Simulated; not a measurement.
**TiPt (Pm-3m): Grüneisen parameters**

Wanted: mode Grüneisen parameters of TiPt (Pm-3m).

Calculated with an electronic-structure code; DFT PBEsol, scalar-relativistic, plane waves, PAW; PAW set soft_1.

### 1. The structure

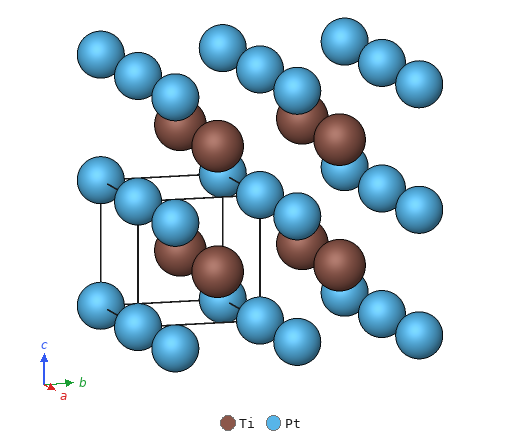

Start, viewed slightly off an axis; titanium brown, platinum blue. 2×2×2 cells are drawn. Some periodic images of atoms are drawn too.

### 2. Phonons on a q mesh

The cell comes from relaxations at this level that are not shown. Stability and thermal properties need the whole zone. Linear response on a 4×4×4 q mesh gives force constants as far as a supercell of that size would.

input.yaml reads:

```yaml
crystal:
  lattice:
    - [3.1398317154, 0.0, 0.0]
    - [0.0, 3.1398317154, 0.0]
    - [0.0, 0.0, 3.1398317154]
  atoms:
    - { symbol: Ti, position: [0.5, 0.5, 0.5] }
    - { symbol: Pt, position: [0.0, 0.0, 0.0] }
kpoints:
  mp_grid: { grid: [16, 16, 16] }
hamiltonian:
  xc: pbesol
  pseudopotentials: { kind: paw, paw: { folder: soft_1 }, xc_functional: pbe }
scf:
  occupations: { method: methfessel_paxton, width: 0.2 }
output:
  eigenvalues: true
phonons:
  method: dfpt
  qmesh: [4, 4, 4]
  temperatures: { t_max: 1000, t_step: 50 }
  qpath:
    path:
      - [[0.0, 0.0, 0.0], [0.0, 0.5, 0.0], [0.5, 0.5, 0.0], [0.0, 0.0, 0.0], [0.5, 0.5, 0.5], [0.0, 0.5, 0.0]]
      - [[0.5, 0.5, 0.5], [0.5, 0.5, 0.0]]
    npoints: 10
```

Started as:

```sh
$ dft run input.yaml --threads 4 --pin off --max-ram 10240MiB --backend cpu --events-out ev --progress --plain --runs-dir out
```

Numbers of over 12 decimals in the logs are rounded to 6 here.

Log:

```text
Engine: dft, aarch64-unknown-linux-gnu
Pseudopotentials: kind: paw
Pseudopotential: Ti, paw, valence charge 12, recommended cutoff 420 eV (normal), soft_1/Ti.paw
Pseudopotential: Pt, paw, valence charge 18, recommended cutoff 420 eV (normal), soft_1/Pt.paw
Functional definition: PBEsol
  exchange = pbesol_x
  correlation = pbesol_c
Crystal: 2 atoms, lattice volume = 30.954 Å³
Basis set: ecut = 420 eV, 619 PW (Γ), exchange–correlation on 48×48×48 points (8 copies of the dense FFT grid, shifted against one another)
Bands: 19, of which v1, the nominal top of the filled ones, is band 15 counted from 1 (14 counted from 0)
Symmetry: 48 space group operations
k-points: 165 of 4096
Non-local potential: Ti, projectors of the file, l = 0: 3, l = 1: 2, l = 2: 3, l = 3: 1
Non-local potential: Pt, projectors of the file, l = 0: 3, l = 1: 2, l = 2: 2, l = 3: 1
PAW form: soft (Blöchl's): semilocal exchange-correlation on the pseudo side does not see the compensation charge
PAW frozen core: Ti, regenerated for the run's functional, and the local potential with it (the file was generated under x = pbe(κ = 0.804, μ = 0.219515), c = pbe(β = 0.066725))
PAW frozen core: Pt, regenerated for the run's functional, and the local potential with it (the file was generated under x = pbe(κ = 0.804, μ = 0.219515), c = pbe(β = 0.066725))
PAW one-centre angular grid: Ti, 590 points (default); XC on 64 Gauss nodes
PAW one-centre angular grid: Pt, 590 points (default); XC on 64 Gauss nodes
Initial density: superposition of atomic densities (chi_scale 0.1, normalization cell, long waves kept (reshape's long-wave potential 0.00 eV rms))
Initial wavefunctions: pseudopotential atomic-orbital guess
Functional: x = pbesol(κ = 0.804, μ = 0.123457), c = pbesol(β = 0.046)
SCF iter   1: F=—  HF=-14866.650300 eV  |F-HF|=—  |Δ(HF+E_count)|=         —  Δρ=3.51e-1  dr2=6.68e1  ethr=3.10e-3  ⟨swp⟩=4.5  Hψ=25430  notcnv=0
automatic band count: the SCF goes on with 23 bands, as 19 were too few: they end inside the smearing window of the response
preconditioner: auto → none  [metal: Δε(μ)=0.003 eV  Ē_g=8.199 eV  σ=0.200 eV  W_gap=0.01  n_scr=6 (ndim 8)  ℏωp=25.0 eV  f_vac=0.000  D(μ)=3.45/eV (n_scr^D=56)  sad-step TF]
SCF iter   2: F=—  HF=-14863.866012 eV  |F-HF|=—  |Δ(HF+E_count)|=    2.78e0  S|Δr|=    0.00e0  Δρ=2.72e-1  dr2=4.10e1  ethr=3.10e-3  ⟨swp⟩=2.3  Hψ=7362  notcnv=0  defer=214
SCF iter   3: F=—  HF=-14860.885775 eV  |F-HF|=—  |Δ(HF+E_count)|=    2.98e0  S|Δr|=    0.00e0  Δρ=3.55e-2  dr2=1.83e-1  ethr=3.10e-3  ⟨swp⟩=2.7  Hψ=6474  notcnv=0  defer=211
SCF iter   4: F=—  HF=-14860.860418 eV  |F-HF|=—  |Δ(HF+E_count)|=   2.54e-2  S|Δr|=    0.00e0  Δρ=8.41e-3  dr2=3.04e-2  ethr=6.10e-4  ⟨swp⟩=2.0  Hψ=5717  notcnv=0  defer=196
SCF iter   5: F=—  HF=-14860.857008 eV  |F-HF|=—  |Δ(HF+E_count)|=   3.41e-3  S|Δr|=    0.00e0  Δρ=3.53e-3  dr2=5.72e-3  ethr=1.01e-4  ⟨swp⟩=1.2  Hψ=3601  notcnv=0  defer=196
SCF iter   6: F=—  HF=-14860.856373 eV  |F-HF|=—  |Δ(HF+E_count)|=   6.34e-4  S|Δr|=    0.00e0  Δρ=1.21e-3  dr2=7.42e-4  ethr=1.91e-5  ⟨swp⟩=1.0  Hψ=3563  notcnv=0  defer=196
SCF iter   7: F=—  HF=-14860.856283 eV  |F-HF|=—  |Δ(HF+E_count)|=   9.06e-5  S|Δr|=    0.00e0  Δρ=2.42e-4  dr2=2.70e-5  ethr=2.47e-6  ⟨swp⟩=1.3  Hψ=3614  notcnv=0  defer=196
SCF iter   8: F=—  HF=-14860.856282 eV  |F-HF|=—  |Δ(HF+E_count)|=   5.75e-7  S|Δr|=    0.00e0  Δρ=3.81e-5  dr2=7.88e-7  ethr=8.99e-8  ⟨swp⟩=1.3  Hψ=3719  notcnv=0  defer=196
SCF iter   9: F=—  HF=-14860.856283 eV  |F-HF|=—  |Δ(HF+E_count)|=   5.06e-7  S|Δr|=    0.00e0  Δρ=2.06e-6  dr2=1.91e-9  ethr=2.63e-9  ⟨swp⟩=1.6  Hψ=3776  notcnv=0  defer=196
SCF iter  10: F=—  HF=-14860.856283 eV  |F-HF|=—  |Δ(HF+E_count)|=  8.29e-10  S|Δr|=    0.00e0  Δρ=4.47e-7  dr2=8.86e-11  ethr=6.38e-12  ⟨swp⟩=2.0  Hψ=4855  notcnv=0  defer=196
SCF iter  11: F=-14860.856283 eV  HF=-14860.856283 eV  |F-HF|=5.46e-12  |Δ(HF+E_count)|=  1.46e-11  S|Δr|=    0.00e0  Δρ=5.88e-8  dr2=1.48e-12  ethr=1.00e-12  ⟨swp⟩=10.0  Hψ=16658  notcnv=0
SCF 1 converged in 11 iterations: F = -14860.856283 eV  dr2 = 1.48e-12
  greatest PAW one-centre occupation: 1.000 electrons in one spin orbital (limit 2), on the Pt atom at site 1 (counted from 0), in its partial waves of l = 0
Initial density: read from a saved state, or passed on in memory by an earlier SCF of this step, an earlier step, the calling program or the single point that the run made first
iter 1 solved again at ethr=6.15e-9 eV; its pass at ethr=3.10e-3 eV (dr2=1.84e-6 eV) is discarded
SCF iter   1: F=—  HF=-14860.856283 eV  |F-HF|=—  |Δ(HF+E_count)|=         —  Δρ=4.56e-7  dr2=1.06e-10  ethr=6.15e-9  ⟨swp⟩=3.6  Hψ=22606  notcnv=0
preconditioner: auto → none  [metal: Δε(μ)=0.015 eV  Ē_g=5.116 eV  σ=0.200 eV  W_gap=0.06  n_scr=6 (ndim 8)  ℏωp=25.0 eV  f_vac=0.000  D(μ)=2.86/eV (n_scr^D=32)]
SCF iter   2: F=—  HF=-14860.856283 eV  |F-HF|=—  |Δ(HF+E_count)|=   4.86e-8  S|Δr|=    0.00e0  Δρ=2.69e-7  dr2=3.58e-11  ethr=1.00e-12  ⟨swp⟩=2.3  Hψ=5727  notcnv=0
SCF iter   3: F=—  HF=-14860.856283 eV  |F-HF|=—  |Δ(HF+E_count)|=  1.09e-11  S|Δr|=    0.00e0  Δρ=1.42e-7  dr2=1.03e-11  ethr=1.00e-12  ⟨swp⟩=1.0  Hψ=3135  notcnv=0
SCF iter   4: F=-14860.856283 eV  HF=-14860.856283 eV  |F-HF|=7.28e-12  |Δ(HF+E_count)|=  3.64e-12  S|Δr|=    0.00e0  Δρ=1.01e-7  dr2=5.34e-12  ethr=1.00e-12  ⟨swp⟩=1.1  Hψ=3842  notcnv=0
SCF 2 converged in 4 iterations: F = -14860.856283 eV  dr2 = 5.34e-12
phonons: the bands overlap, so this run is a metal and interpolates without the dipole-dipole term. If the crystal is really an insulator or semiconductor, its LO-TO splitting is missing
NSCF: frozen V_eff on 165 k-points
WARN: eigensolver did not converge in 7 slots of this pass, the one above among them; of largest residual over every band (k=45): 1 band(s) unlocked (lowest unlocked band 22, counted from 0; max residual 1.44e-4 eV among the unlocked bands, 1.44e-4 eV over every band); of lowest unlocked band (k=1): band 22
NSCF: frozen V_eff on 405 k-points
DFPT response loops at q = (0, 0, 0) (fractional): preconditioner auto → Kerker (q_TF=auto, 2.714 Å⁻¹) (partly filled bands, converged f_vac=0.000); β = 1.00, the filter's whole step (`scf.mixing.beta` (0.50) is not read by the response loops under this deck's `scf.mixing.preconditioner`; to damp them name `kerker` or `kerker_dos`, under which they read `scf.mixing.beta`, and type it under 1.00, their step now; both keys bind the ground state too); Broyden in place of MSR1
NSCF: frozen V_eff on 2592 k-points
DFPT response loops at q = (0, 0, 0.25) (fractional): mixed as the last ones told, above
NSCF: frozen V_eff on 1458 k-points
DFPT response loops at q = (0, 0, -0.5) (fractional): mixed as the last ones told, above
NSCF: frozen V_eff on 4608 k-points
DFPT response loops at q = (0, 0.25, 0.25) (fractional): mixed as the last ones told, above
NSCF: frozen V_eff on 2592 k-points
DFPT response loops at q = (0, 0.25, -0.5) (fractional): mixed as the last ones told, above
NSCF: frozen V_eff on 1458 k-points
DFPT response loops at q = (0, -0.5, -0.5) (fractional): mixed as the last ones told, above
NSCF: frozen V_eff on 4352 k-points
DFPT response loops at q = (0.25, 0.25, 0.25) (fractional): mixed as the last ones told, above
NSCF: frozen V_eff on 4608 k-points
DFPT response loops at q = (0.25, 0.25, -0.5) (fractional): mixed as the last ones told, above
NSCF: frozen V_eff on 2592 k-points
DFPT response loops at q = (0.25, -0.5, -0.5) (fractional): mixed as the last ones told, above
NSCF: frozen V_eff on 810 k-points
DFPT response loops at q = (-0.5, -0.5, -0.5) (fractional): mixed as the last ones told, above
SCF converged after 11 iterations
Stability not checked: this state was not tested for a lower state beside it, because cold or Methfessel-Paxton smearing, or corrected tetrahedra, fill the levels in a way that the test cannot read (fill_not_monotonic; see scf.lower_state_search)
Free energy (F): -14860.856283 eV
Harris-Foulkes:  -14860.856283 eV  (|F-HF|=5.46e-12)
Internal energy: -14860.856786 eV  (E = F + TS)
E sigma→0 (E₀):  -14860.856408 eV
Entropy (-TS):   0.000503 eV (0.252 meV/atom)
Fermi energy:    19.307281 eV
--- Per-component energies (eV) ---
  E_band       = -307.282002
  E_kinetic    = 877.951078
  E_local      = -2373.251805  (includes V_loc(G=0)·N_el)
  E_nonlocal   = 268.044705
  E_hartree    = 915.798376
  E_xc         = -347.510174
  E_vxc        = -417.529479  (∫ρ·V_xc dr)
  E_paw        = -10363.065210  (= ΣΔE_a)
  E_vpaw       = -494.094161  (= ΣTr[D̂ρ^β])
  E_aug_tail   = 0.000952  (compensation charges beyond the density's cutoff)
  E_ewald      = -3839.251124
  E_core_change = 0.426416  (= ΣΔE_core)
  E_smearing   = 0.000503  (= −TS)
  E_closure    = 0.000000  (closes the sum)
  Σ components = -14860.856283   (vs F -14860.856283, Δ=0.00e0)
--- Band table (eV; the first three rows and the last of 165) ---
  k-point 0: bands = [... 11 lower, 16.1701, 16.1701, 16.1701, 19.9600, 19.9600, 21.6631, 21.6631, 21.6631, ... 4 higher]
  k-point 1: bands = [... 11 lower, 16.1529, 16.1529, 16.1893, 19.8997, 19.9804, 21.5261, 21.5261, 21.6301, ... 4 higher]
  k-point 2: bands = [... 11 lower, 16.1045, 16.1045, 16.2453, 19.7257, 20.0330, 21.1813, 21.1813, 21.5350, ... 4 higher]
  k-point 164: bands = [... 11 lower, 17.1977, 17.1977, 17.1977, 17.8454, 17.8454, 21.6340, 21.6340, 23.4081, ... 4 higher]
--- Phonons (Γ-DFPT): 2 representative perturbations + reference (Σ response iterations 6) ---
  ASR residual: 6.612e-5 → 0.000e0 eV/Å²; symmetrization residual: 7.091e-6 eV/Å²
  ASR residual per site (eV/Å²): 2.05e-6 6.61e-5
  Γ frequencies (cm⁻¹): 0.00 0.00 0.00 148.93 148.93 148.93
--- Phonons (arbitrary-q DFPT): 10 irreducible q on the 4×4×4 mesh ---
  q = [0.0000, 0.0000, 0.0000] (star 1, of the zone-centre solve; hermiticity 4.52e-6, symmetrization 3.39e-12): -0.00 -0.00 0.00 148.93 148.93 148.93
  q = [0.0000, 0.0000, 0.2500] (star 6, 4 solved perturbations in 4032 linear systems a pass and spin channel, the states on 1296 of 4096 k-point pairs; hermiticity 1.93e-6, symmetrization 2.04e-12): 33.97 33.97 46.07 165.97 165.97 186.71
  q = [0.0000, 0.0000, -0.5000] (star 3, 4 solved perturbations in 2268 linear systems a pass and spin channel, the states on 729 of 4096 k-point pairs; hermiticity 9.51e-14, symmetrization 1.89e-13): 40.58 40.58 42.71 179.72 179.72 244.62
  q = [0.0000, 0.2500, 0.2500] (star 12, 4 solved perturbations in 7056 linear systems a pass and spin channel, the states on 2304 of 4096 k-point pairs; hermiticity 1.96e-6, symmetrization 2.35e-13): -79.15 -65.61 -1.67 157.15 177.64 196.83
  q = [0.0000, 0.2500, -0.5000] (star 12, 6 solved perturbations on 1296 of 4096 k-point pairs; hermiticity 1.31e-6, symmetrization 4.32e-14): -84.57 -76.58 -35.73 173.55 202.85 244.56
  q = [0.0000, -0.5000, -0.5000] (star 3, 4 solved perturbations in 2268 linear systems a pass and spin channel, the states on 729 of 4096 k-point pairs; hermiticity 1.61e-6, symmetrization 2.48e-13): -108.83 -108.83 -76.16 160.05 232.98 232.98
  q = [0.2500, 0.2500, 0.2500] (star 8, 2 solved perturbations on 2176 of 4096 k-point pairs; hermiticity 1.43e-6, symmetrization 4.10e-13): -102.95 -58.72 -58.72 180.46 180.46 188.68
  q = [0.2500, 0.2500, -0.5000] (star 12, 4 solved perturbations in 7056 linear systems a pass and spin channel, the states on 2304 of 4096 k-point pairs; hermiticity 1.56e-6, symmetrization 1.00e-12): -95.97 -83.55 -54.08 174.89 192.73 236.60
  q = [0.2500, -0.5000, -0.5000] (star 6, 4 solved perturbations in 4032 linear systems a pass and spin channel, the states on 1296 of 4096 k-point pairs; hermiticity 1.80e-6, symmetrization 2.72e-13): -81.16 -81.16 -65.22 173.10 231.80 231.80
  q = [-0.5000, -0.5000, -0.5000] (star 1, 2 solved perturbations on 405 of 4096 k-point pairs; hermiticity 1.23e-13, symmetrization 2.81e-12): -45.40 -45.40 -45.40 221.45 221.45 221.45
  sum rule: each row above includes the acoustic sum rule's correction from the zone centre's row sums; it moved no ω² by more than (0.30 cm⁻¹)²
  mesh force constants: q→R imaginary residual 5.11e-18; ASR residual 6.612e-5 → 0.000e0 eV/Å²; symmetrization residual 3.553e-15 eV/Å²
  interpolated dispersion: 62 rows × 6 modes
  density of states and harmonic sums: on the 20×20×20 q-mesh, interpolated from the force constants of a 4×4×4 supercell (no non-analytic term)
  largest difference from the sums on the solved wave vectors: F 5.13e-3 eV, S 9.23e-6 and C_V 2.41e-6 eV/K
  zero-point energy: 0.036765 eV/cell   skipped modes (ω ≤ 0): 714, of them read as no rigid motion or as one in doubt: 711 (2.606e0 modes/cell left out, lowest -108.83 cm⁻¹)   left out of the sums: 4.34e-1 of the cell's modes: C_V's classical limit lies that fraction below 3 k_B per atom; for a crystal, a wire or a layer, F and S can be off by more, and a phonons.interpolated_qmesh denser along its periods is the remedy for the sampling
```

Wall time 9 min (4 threads of Arm Neoverse V2, shared host); peak memory 3.7 GiB.

Reading the cycles: dr2 is the Hartree energy of the density residual (eV), the measure of convergence; HF is the Harris–Foulkes estimate of the energy, which meets the free energy F at convergence.

This step gave:

```yaml
volume_per_atom: 15.48 Å³
gap_on_the_k_mesh: 0 eV
sum_rule_residual_before_enforcement: 6.61e-5 eV/Å²
lowest_frequency_on_the_path: -108.8 cm⁻¹
point_group: m-3m
highest_frequency_on_the_path_or_at_a_solved_wavevector: 246.2 cm⁻¹
highest_optical_mode_at_the_zone_centre_no_lo_to_term: 148.9 cm⁻¹
lowest_optical_zone_centre_mode: 148.9 cm⁻¹
lowest_mode_on_the_q_mesh_acoustic_modes_at_gamma_apart: -108.8 cm⁻¹
```

Frequencies (cm⁻¹) solved at each irreducible wavevector; negative means imaginary. Frequencies by wavevector, by row:

```csv
q in reciprocal lattice units,star,mode 1,mode 2,mode 3,mode 4,mode 5,mode 6
0 0 0,1,0,0,0,148.9,148.9,148.9
0 0 0.25,6,34,34,46.1,166,166,186.7
0 0 -0.5,3,40.6,40.6,42.7,179.7,179.7,244.6
0 0.25 0.25,12,-79.2,-65.6,-1.7,157.2,177.6,196.8
0 0.25 -0.5,12,-84.6,-76.6,-35.7,173.6,202.8,244.6
0 -0.5 -0.5,3,-108.8,-108.8,-76.2,160.1,233,233
0.25 0.25 0.25,8,-103,-58.7,-58.7,180.5,180.5,188.7
0.25 0.25 -0.5,12,-96,-83.5,-54.1,174.9,192.7,236.6
0.25 -0.5 -0.5,6,-81.2,-81.2,-65.2,173.1,231.8,231.8
-0.5 -0.5 -0.5,1,-45.4,-45.4,-45.4,221.4,221.4,221.4
```

Symmetry leaves 10 wavevectors to solve. The lowest mode among them, the acoustic zeros apart, lies at q = (0, -0.5, -0.5) and is imaginary, 108.8i cm⁻¹, so the energy falls along it.

### 3. Relaxing at another volume, volume ratio 0.97

The volume is scaled by 0.97 and held; symmetry leaves nothing to relax, so this is a single point. The modes can then be followed against volume.

input.yaml, the sections that differ from step 2:

```yaml
crystal:
  lattice:
    - [3.108114075, 0.0, 0.0]
    - [0.0, 3.108114075, 0.0]
    - [0.0, 0.0, 3.108114075]
  atoms:
    - { symbol: Ti, position: [0.5, 0.5, 0.5] }
    - { symbol: Pt, position: [0.0, 0.0, 0.0] }
output:
  forces: true
  stress: true
  eigenvalues: true
# kpoints, hamiltonian, scf: as in step 2
# phonons: removed
```

Log:

```text
[...]
Crystal: 2 atoms, lattice volume = 30.026 Å³
Basis set: ecut = 420 eV, 587 PW (Γ), exchange–correlation on 48×48×48 points (8 copies of the dense FFT grid, shifted against one another)
Bands: 19, of which v1, the nominal top of the filled ones, is band 15 counted from 1 (14 counted from 0)
Symmetry: 48 space group operations
[...]
k-points: 165 of 4096
[...]
--- Band table (eV; the first three rows and the last of 165) ---
  k-point 0: bands = [... 11 lower, 16.7949, 16.7949, 16.7949, 20.7222, 20.7222, 22.5089, 22.5089, 22.5089]
  k-point 1: bands = [... 11 lower, 16.7771, 16.7771, 16.8150, 20.6578, 20.7441, 22.3631, 22.3631, 22.4737]
  k-point 2: bands = [... 11 lower, 16.7271, 16.7271, 16.8736, 20.4721, 20.8006, 21.9976, 21.9976, 22.3726]
  k-point 164: bands = [... 11 lower, 17.8368, 17.8368, 17.8368, 18.5523, 18.5523, 22.4727, 22.4727, 24.3355]
[key lines of the parts left out:]
SCF converged after 9 iterations
Free energy (F): -14860.837592 eV
Fermi energy:    20.045632 eV
P = ⅓ Tr σ = 6.6305 GPa (66.305 kbar)
```

The job ended after 1.4 s (4 threads; peak memory 0.38 GiB; 5 s of CPU time).

This step gave:

* pressure: 6.630 GPa
* volume per atom: 15.01 Å³

The run ends at a pressure of 6.63 GPa.

### 4. Phonons at the other volume, volume ratio 0.97

The phonons are repeated at this volume on the same k and q meshes.

input.yaml, the sections that differ from step 3:

```yaml
output:
  eigenvalues: true
phonons:
  method: dfpt
  qmesh: [4, 4, 4]
  temperatures: { t_max: 1000, t_step: 50 }
  qpath:
    path:
      - [[0.0, 0.0, 0.0], [0.0, 0.5, 0.0], [0.5, 0.5, 0.0], [0.0, 0.0, 0.0], [0.5, 0.5, 0.5], [0.0, 0.5, 0.0]]
      - [[0.5, 0.5, 0.5], [0.5, 0.5, 0.0]]
    npoints: 10
# crystal, kpoints, hamiltonian, scf: as in step 3
```

Log:

```text
[...]
Crystal: 2 atoms, lattice volume = 30.026 Å³
Basis set: ecut = 420 eV, 587 PW (Γ), exchange–correlation on 48×48×48 points (8 copies of the dense FFT grid, shifted against one another)
Bands: 19, of which v1, the nominal top of the filled ones, is band 15 counted from 1 (14 counted from 0)
Symmetry: 48 space group operations
k-points: 165 of 4096
[...]
SCF iter   1: F=—  HF=-14866.613759 eV  |F-HF|=—  |Δ(HF+E_count)|=         —  Δρ=3.51e-1  dr2=6.41e1  ethr=3.10e-3  ⟨swp⟩=4.5  Hψ=25558  notcnv=0
[...]
SCF iter  11: F=-14860.837592 eV  HF=-14860.837592 eV  |F-HF|=3.64e-12  |Δ(HF+E_count)|=  9.09e-12  S|Δr|=    0.00e0  Δρ=4.41e-8  dr2=7.20e-13  ethr=1.00e-12  ⟨swp⟩=9.9  Hψ=16478  notcnv=0
SCF 1 converged in 11 iterations: F = -14860.837592 eV  dr2 = 7.20e-13
[...]
SCF iter   3: F=-14860.837592 eV  HF=-14860.837592 eV  |F-HF|=5.46e-12  |Δ(HF+E_count)|=  1.82e-12  S|Δr|=    0.00e0  Δρ=1.32e-7  dr2=8.40e-12  ethr=1.00e-12  ⟨swp⟩=1.0  Hψ=6930  notcnv=0
SCF 2 converged in 3 iterations: F = -14860.837592 eV  dr2 = 8.40e-12
[...]
NSCF: frozen V_eff on 165 k-points
[...]
SCF converged after 11 iterations
[...]
Free energy (F): -14860.837592 eV
[...]
Internal energy: -14860.837760 eV  (E = F + TS)
E sigma→0 (E₀):  -14860.837634 eV
Entropy (-TS):   0.000168 eV (0.084 meV/atom)
Fermi energy:    20.045680 eV
[...]
--- Band table (eV; the first three rows and the last of 165) ---
  k-point 0: bands = [... 11 lower, 16.7948, 16.7948, 16.7948, 20.7223, 20.7223, 22.5090, 22.5090, 22.5090, ... 4 higher]
  k-point 1: bands = [... 11 lower, 16.7770, 16.7770, 16.8150, 20.6578, 20.7441, 22.3632, 22.3632, 22.4738, ... 4 higher]
  k-point 2: bands = [... 11 lower, 16.7270, 16.7270, 16.8735, 20.4722, 20.8007, 21.9977, 21.9977, 22.3727, ... 4 higher]
  k-point 164: bands = [... 11 lower, 17.8368, 17.8368, 17.8368, 18.5523, 18.5523, 22.4729, 22.4729, 24.3355, ... 4 higher]
[...]
ASR residual: 4.806e-5 → 0.000e0 eV/Å²; symmetrization residual: 6.741e-6 eV/Å²
  ASR residual per site (eV/Å²): 4.22e-6 4.81e-5
  Γ frequencies (cm⁻¹): 0.00 0.00 0.00 166.82 166.82 166.82
--- Phonons (arbitrary-q DFPT): 10 irreducible q on the 4×4×4 mesh ---
[...]
interpolated dispersion: 62 rows × 6 modes
[...]
```

Wall time 9 min (4 threads); peak memory 3.6 GiB.

Numbers from this step:

```yaml
sum_rule_residual_before_enforcement: 4.81e-5 eV/Å²
lowest_frequency_on_the_path: -114.2 cm⁻¹
highest_frequency_on_the_path_or_at_a_solved_wavevector: 259.9 cm⁻¹
highest_optical_mode_at_the_zone_centre_no_lo_to_term: 166.8 cm⁻¹
lowest_optical_zone_centre_mode: 166.8 cm⁻¹
lowest_mode_on_the_q_mesh_acoustic_modes_at_gamma_apart: -114.2 cm⁻¹
```

Frequencies (cm⁻¹) solved at each irreducible wavevector; negative means imaginary. Frequencies by wavevector, by row:

```csv
q in reciprocal lattice units,star,mode 1,mode 2,mode 3,mode 4,mode 5,mode 6
0 0 0,1,0,0,0,166.8,166.8,166.8
0 0 0.25,6,39.6,39.6,54.1,180.8,180.8,200.9
0 0 -0.5,3,50.8,50.8,55.9,191.8,191.8,255.7
0 0.25 0.25,12,-84.1,-64.7,25.4,170.7,195.7,208.7
0 0.25 -0.5,12,-87.6,-80,-21.4,186.8,219.2,259.6
0 -0.5 -0.5,3,-114.2,-114.2,-72.8,174.8,251.2,251.2
0.25 0.25 0.25,8,-106.3,-58.4,-58.4,196.5,196.5,203.3
0.25 0.25 -0.5,12,-98.8,-86.2,-47.5,191.6,206.1,251.8
0.25 -0.5 -0.5,6,-81.4,-81.4,-59.3,188.2,248.1,248.1
-0.5 -0.5 -0.5,1,-30,-30,-30,235.4,235.4,235.4
```

The highest optical mode at the zone centre (no LO-TO term) is 166.8 cm⁻¹, +17.9 cm⁻¹ against the base run.

(Part 1 of 2 ends here.)

[Logs are printed without paths, hosts, clocks, repeated set-up lines and the standing remarks that a program may print on its own settings, such as how far it seeks lower states.]

[Hosts, paths, dates, database ids (printed as entryN), source tags and the programs' standing remarks are cut or masked in the printed files.]
